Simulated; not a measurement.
# GeAsH4 (doublet): inputs that go wrong

3 inputs are run for GeAsH4 (doublet) as typed; the log has to tell whether the result can be used and what must change.

Program: an electronic-structure code, Gaussian basis. Level of theory: the settings change from run to run. These are calculated values, not measurements.

18 further runs of the same task are left out: 10 that didn't finish, 8 set aside as unsound or not needed.

### 1 The geometry

The geometry is a PBE0/def2-TZVP stationary point (not a proven minimum). No spin-orbit coupling is included. The filled d shell of Ge, As may be among the frozen orbitals whatever the setting's name suggests; the logs give the count.

6 atoms, charge 0, spin multiplicity 2.

Atoms are counted from 1 here; the program's logs count them from 0.

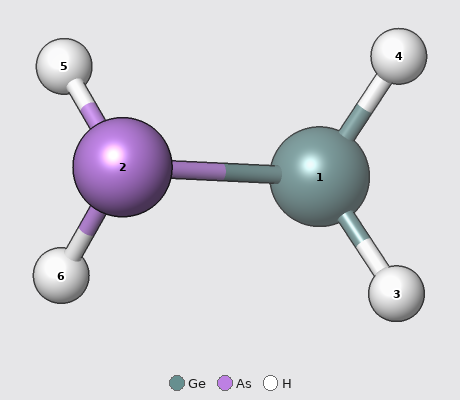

The structure; germanium teal, arsenic purple, hydrogen white; atoms are numbered from 1 in the order of the file.

### 2 Attempt 1

in.yaml reads:

```yaml
crystal:
  periodic: [false, false, false]
  atoms:
    - {symbol: Ge, position_ang: [-0.060841, -0.000045, 1.221717]}
    - {symbol: As, position_ang: [0.066843, 0.000240, -1.195312]}
    - {symbol: H, position_ang: [0.677902, 1.250767, 1.760825]}
    - {symbol: H, position_ang: [0.674814, -1.253239, 1.759897]}
    - {symbol: H, position_ang: [-0.961710, -1.108698, -1.358010]}
    - {symbol: H, position_ang: [-0.974884, 1.096560, -1.359962]}
basis:
  gaussian: {orbitals: cc-pVDZ}
correlation: {method: fic_mrcisd_q, electrons: outside_noble_gas, active_space: {window: {electrons: 3, orbitals: 3}}}
magnetization: {spin_polarized: true, initial_magnetization: 1}
```

On the command line:

```console
dft run in.yaml --threads 1 --pin off --events-out ev --progress --plain --max-ram 2393MiB
```

Standard output:

```text
Error: invalid value for `correlation.active_space`: it starts from restricted Hartree–Fock orbitals; set hamiltonian.xc: hf without magnetization.spin_polarized
```

It took 0.07 s on 1 thread of Intel Xeon at 2.50GHz, shared host.

What is wrong: The run was refused. An active space is asked on unrestricted orbitals. Fix: drop spin_polarized: true.

### 3 Attempt 2

in.yaml reads:

```yaml
crystal:
  periodic: [false, false, false]
  atoms:
    - {symbol: Ge, position_ang: [-0.060841, -0.000045, 1.221717]}
    - {symbol: As, position_ang: [0.066843, 0.000240, -1.195312]}
    - {symbol: H, position_ang: [0.677902, 1.250767, 1.760825]}
    - {symbol: H, position_ang: [0.674814, -1.253239, 1.759897]}
    - {symbol: H, position_ang: [-0.961710, -1.108698, -1.358010]}
    - {symbol: H, position_ang: [-0.974884, 1.096560, -1.359962]}
basis:
  gaussian: {orbitals: cc-pVDZ}
magnetization: {spin_polarized: false, initial_magnetization: 1}
correlation: {method: sc_nevpt2, electrons: outside_noble_gas}
accuracy: high
scf: {lower_state_search: light}
output: {forces: true}
```

Same command.

Standard output:

```text
Error: this correlation method needs an active space: name one as the reference
```

It took 0.07 s on 1 thread of Intel Xeon at 2.50GHz, shared host.

What is wrong: The run was refused. This method needs an active space and has none. To mend it, add an active_space block.

### 4 Attempt 3

in.yaml reads:

```yaml
crystal:
  periodic: [false, false, false]
  atoms:
    - {symbol: Ge, position_ang: [-0.114971, -0.000085, 2.308679]}
    - {symbol: As, position_ang: [0.126313, 0.000454, -2.258781]}
    - {symbol: H, position_ang: [1.281031, 2.363574, 3.327431]}
    - {symbol: H, position_ang: [1.275196, -2.368246, 3.325677]}
    - {symbol: H, position_ang: [-1.817343, -2.095107, -2.566231]}
    - {symbol: H, position_ang: [-1.842238, 2.072169, -2.569920]}
basis:
  gaussian: {orbitals: STO-3G}
magnetization: {spin_polarized: true, initial_magnetization: 1}
hamiltonian: {pseudopotentials: {relativity: scalar}}
correlation: {method: mp2, electrons: outside_noble_gas}
accuracy: high
```

Same command.

Standard output:

```text
Functional definition: HF
  name "HF"
  cite "Fock, Z. Phys. 61, 126 (1930) doi:10.1007/BF01340294"
  parent pbe
  exchange = exact_x
  correlation = 0
459 factors; integrals over basis functions are off by at most 1.2e-8 eV
mean field evaluation 1: about -116946.3844 eV, gradient 2.0e1 eV
mean field evaluation 2: about -116946.4145 eV, gradient 2.0e1 eV
mean field evaluation 4: about -116959.3899 eV, gradient 2.9e0 eV
mean field evaluation 8: about -116959.3621 eV, gradient 3.5e-1 eV
mean field evaluation 16: about -116974.0993 eV, gradient 6.9e-2 eV
mean field evaluation 32: about -116973.3345 eV, gradient 1.4e0 eV
mean field evaluation 64: about -116974.0993 eV, gradient 4.3e-2 eV
mean field evaluation 96: about -116973.8172 eV, gradient 2.1e-4 eV
mean field evaluation 128: about -116973.4299 eV, gradient 2.8e-2 eV
mean field evaluation 160: about -116959.3542 eV, gradient 9.4e-3 eV
mean field -116974.09936779 eV, -4298.7188638741 hartree, gradient 2.6e-8 eV, S^2 4.571434; 14 other end points of the search recorded, 0 dependent functions left out
28 core orbitals not correlated, not the lowest: weight in the atoms' cores, before any rotation towards them, 0.989 or more for the frozen orbitals, at most 0.011 for the correlated occupied ones
reference -116974.09936779 eV, -4298.7188638741 hartree; 7, 6 occupied and 5, 6 virtual orbitals, 459 factors
second order -0.22016392 eV of doubles, -0.00000000 eV of singles
Total energy: -116974.31953171 eV, -4298.7269547489 hartree
Relativity: scalar
```

It took 33 s on 1 thread of Intel Xeon at 2.50GHz, shared host.

**Diagnosis.** The run converged, which proves nothing about the input. The coordinates are scaled by the bohr-ångström factor. The shortest distance is 2.87 Å, against 1.52 Å in the geometry of step 1. Its energy belongs to another geometry. To mend it, restore the coordinates in ångström.

### 5 How the runs ended

| attempt | level | ended | cause | time |
| --- | --- | --- | --- | --- |
| 1 | MRCISD+Q(3,3)/cc-pVDZ | refused | an active space is asked on unrestricted orbitals | 0.07 s |
| 2 | 'sc_nevpt2'/cc-pVDZ | refused | this method needs an active space and has none | 0.07 s |
| 3 | MP2 on UHF/STO-3G | converged | the coordinates are scaled by the bohr-ångström factor | 33 s |

2 refused, 1 converged. The input that converges on a wrong geometry or spin is the dangerous one: no error points at it, so geometry and ⟨S²⟩ have to be checked.
